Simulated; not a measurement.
# TaS₂: density of states by element and shell

TaS₂, trigonal, space group R3̄m (No. 166), with a = 3.382 Å and c = 37.907 Å. An LDA calculation by the program (a plane-wave cutoff of 420 eV and 14 × 14 × 14 k-points); the density of states was taken on 18 × 18 × 18 k-points. Zero is the Fermi level.

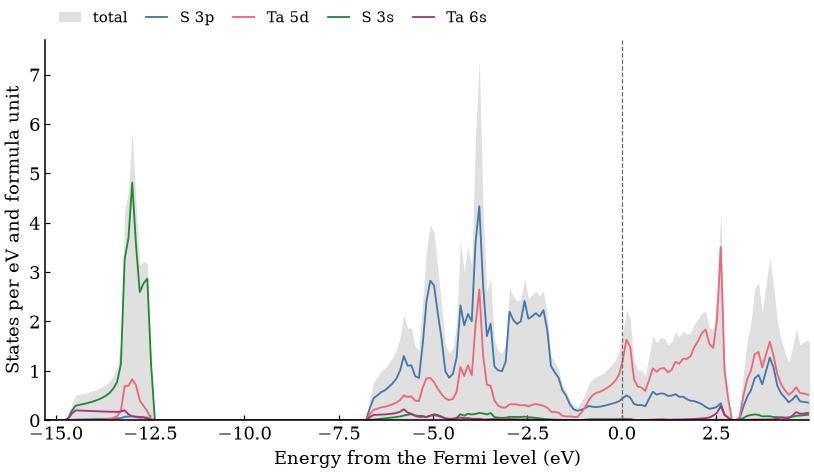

At the Fermi level the density of states is 1.6 states per eV and formula unit, mostly Ta 5d (70 %) with S 3p (25 %). The Fermi level lies at a peak of the curve, which within 1.5 eV falls to 0.27 below and 0.91 above. From the Fermi level filled states run without a break down to −6.8 eV; the lowest 1 eV of this range is a mix of S 3p (58 %), Ta 5d (26 %) and Ta 6s (11 %). The tallest filled peak in the plot stands near −3.8 eV and is mostly S 3p (62 %) with Ta 5d (33 %).

The run has no spin–orbit coupling, which matters for Ta. TaS₂ normally takes another structure (P6₃/mmc).

Cost of the run (SCF, fields at the nuclei and DOS, LDA, TaS2, 6 atoms, k-mesh 14×14×14, cutoff 420 eV, dense mesh 18×18×18): 84 s of wall time on 2 threads of Intel Xeon Platinum 8259CL at 2.50GHz (Skylake/Cascade Lake), shared host.
